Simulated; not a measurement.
# Ca₂Pb seen along its three axes

Ca₂Pb, orthorhombic, space group Pnma (No. 62), with a = 7.386 Å, b = 5.246 Å and c = 9.523 Å. Cell and atoms were relaxed with PBEsol.

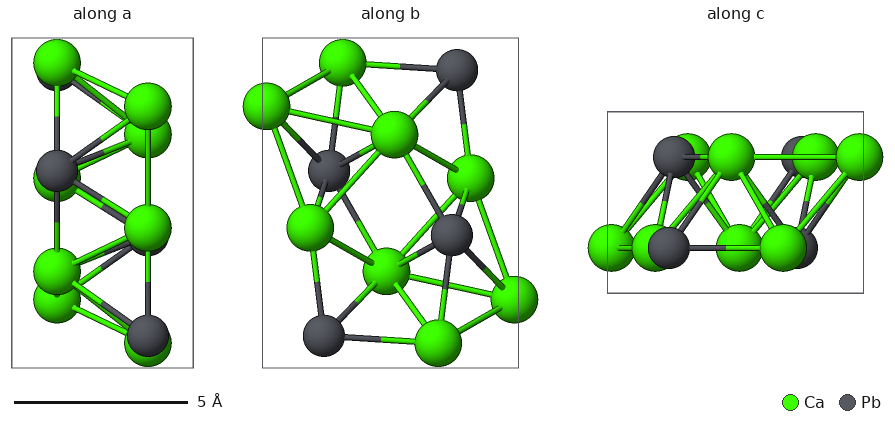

All three outlines are rectangles: b and c (5.25 by 9.52 Å) down a, a and c (7.39 by 9.52 Å) down b and a and b (7.39 by 5.25 Å) down c.

Whether Ca₂Pb takes this structure at room conditions isn't tested here.

Measured cost: 8.3 min on 4 threads of Arm Neoverse V2, shared host (cell relaxation, PBEsol, Ca2Pb, 12 atoms, k-mesh 4×6×4, cutoff 925.2 eV).
